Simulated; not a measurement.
# SrLi₂SnS₄: ε₂ with and without spin–orbit coupling

SrLi₂SnS₄ (space group I4̄2m, No. 121), a = 6.659 Å and c = 7.918 Å. Both runs use PBE on 6 × 6 × 6 k-points, for independent particles; one adds spin–orbit coupling. The plot shows ε₂ for a field across the optic axis.

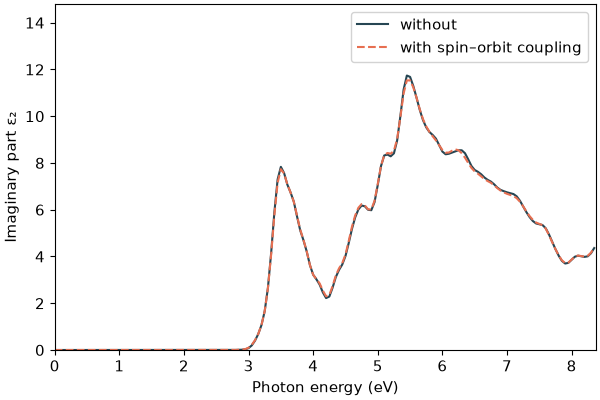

| run | smallest vertical gap (eV) | ε∞, field across the optic axis | one peak of ε₂ (eV) |
| --- | --- | --- | --- |
| without | 2.67 | 5.77 | 5.5 |
| with spin–orbit coupling | 2.68 | 5.78 | 5.5 |

The smallest vertical gap changes by less than 0.02 eV. In the range drawn the two curves lie at most 2 % of the tallest peak apart. Small bumps can be left over from the k-mesh. Excitons are missing, so measured absorption is stronger near its onset. Local fields are left out. PBE as a rule gives too small a gap.

Values given without a source come from calculations.

Wall times of the underlying runs (SCF and optical response, SrLi2SnS4, 8 atoms, k-mesh 5×5×5, cutoff 420 eV, dense mesh 6×6×6), all on 4 threads of Intel Xeon 6975P-C (Granite Rapids), shared host:

| level | wall time |
| --- | --- |
| PBE | 39 s |
| PBE, spin-orbit | 3.8 min |
